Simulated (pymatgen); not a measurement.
# Pb₃Bi₂S₆ seen with X-rays and with neutrons

Pb₃Bi₂S₆ (space group Cmcm, No. 63), with a = 4.090 Å, b = 13.580 Å and c = 20.510 Å. The two patterns below are simulations from the same structure, for X-rays of 0.7749 Å and neutrons of 2.52 Å (without magnetic scattering). The axis Q = 4π sin θ/λ doesn’t depend on the wavelength, so lines of the same planes stand at the same place.

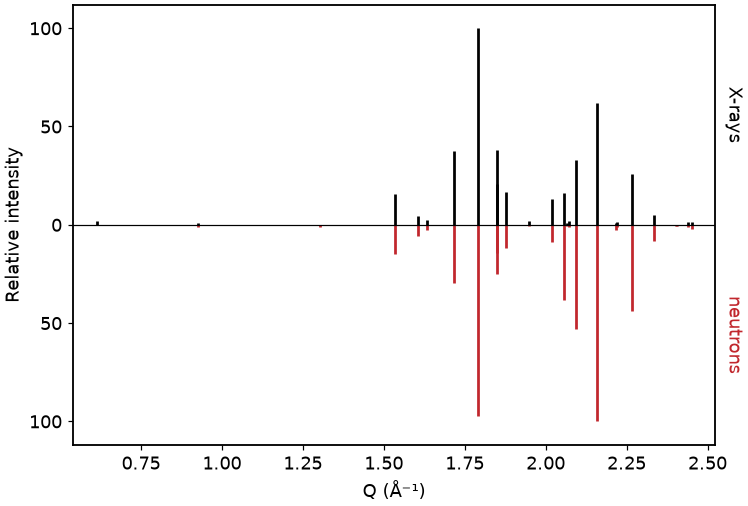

In the range that both cover, (025) (d = 3.511 Å) is the strongest line with X-rays and (132) (d = 2.910 Å) with neutrons. (132) goes from 62 % with X-rays to 100 % with neutrons. X-rays scatter from electrons, so Bi with 83 of them outweighs S with 16, and the atoms' scattering falls off towards high Q. Neutrons scatter from nuclei, without such a fall-off, and with scattering lengths that have nothing to do with the number of electrons: 8.5 fm for Bi, 9.4 fm for Pb and 2.8 fm for S. The X-ray pattern was computed with B factors of 0.7 to 1.3 Å², the neutron pattern with B factors of 0.3 to 0.6 Å². Both patterns are scaled to their strongest line in the range shown; lines under about 0.5 % are missing.

Run times and hardware (pymatgen, Bi2Pb3S6), all on 1 thread of Arm Neoverse V2, shared host:

| run | wall time |
| --- | --- |
| X-ray powder pattern | 1.3 s |
| neutron powder pattern | 1.3 s |
